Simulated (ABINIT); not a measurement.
# Atoms in MoTe₂

MoTe₂ in the hexagonal space group P6₃/mmc, with a = 3.510 Å and c = 13.684 Å. Cell and atoms were relaxed with PBE with D3(BJ) dispersion in ABINIT.

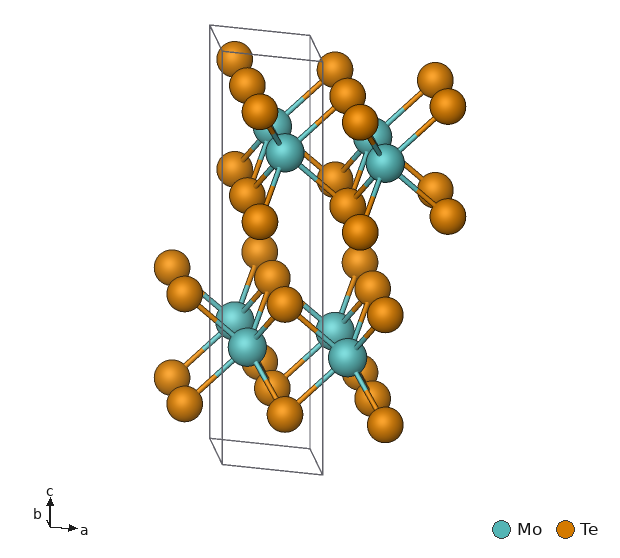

Thin lines mark the conventional cell. Atoms beyond the cell are drawn where they complete the neighbours of those inside.

Each Mo has six Te neighbours, 2.72 Å away, at the corners of a trigonal prism. The MoTe₆ trigonal prisms share edges with one another. Each Te is bound to three Mo. The bonds drawn link the atoms into layers; none run from one layer to the next.

With 2 formula units in a cell of 146.0 Å³ the density is 7.99 g/cm³.

Cost of the run (ABINIT, relax cell and atoms, PBE+D3(BJ), Te2Mo, 6 atoms, k-mesh 6×6×2, cutoff 544.2 eV): 5.8 min of wall time on 4 MPI ranks of Intel Xeon Platinum 8375C at 2.90GHz (Ice Lake), shared host.
